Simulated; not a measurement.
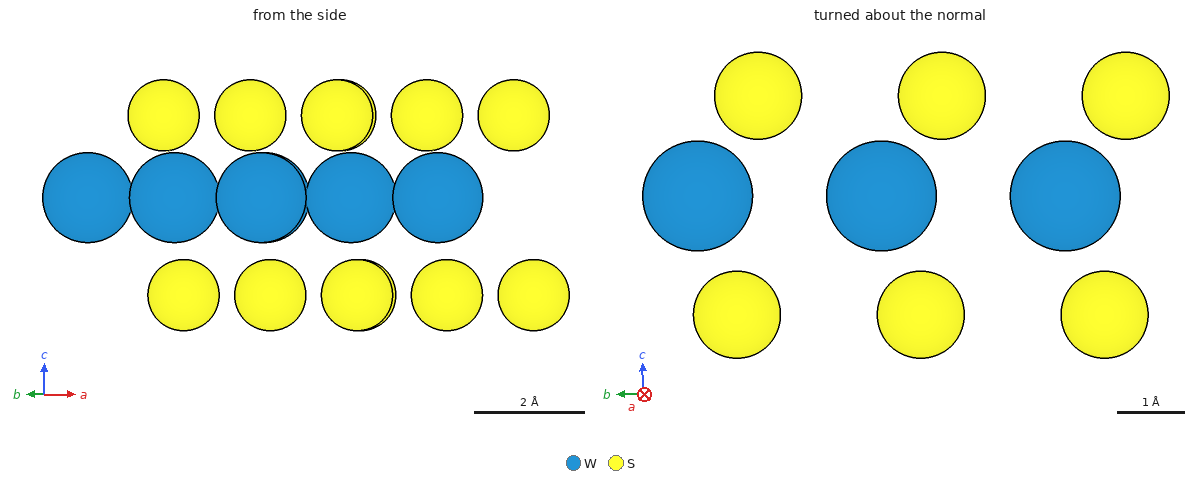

A spheres-only picture of a periodic sheet, seen from the side and turned about the normal. The surface normal points up in side views; the vacuum is left out. 2×3 cells are drawn in the plane, with atoms at the edges repeated.

The cell holds 1 W, 2 S.

> Give the termination of both faces.

The top face ends in S, the bottom face in S. The two faces are alike.

> Read the thickness off the scale bar.

About 3.3 Å from the lowest to the highest atom.

> Give the sequence of planes from the top.

Three planes: S / W / S.

Its origin is a structure listed in the Materials Project. The cell was then strained or its atoms displaced on purpose. It went into a calculation with the program.

At this level of theory the run's own cell isn't at rest (forces up to 4.2 eV/Å), so its distances can differ from those at equilibrium, the more so the softer the solid.

The PBEsol single point behind this (3 atoms in its input) needed 59 s of wall time on one thread of Intel Xeon at 2.5 GHz (Skylake/Cascade Lake), with a peak memory of 0.62 GiB. The host was shared, so the time is rough. The program was a development build.
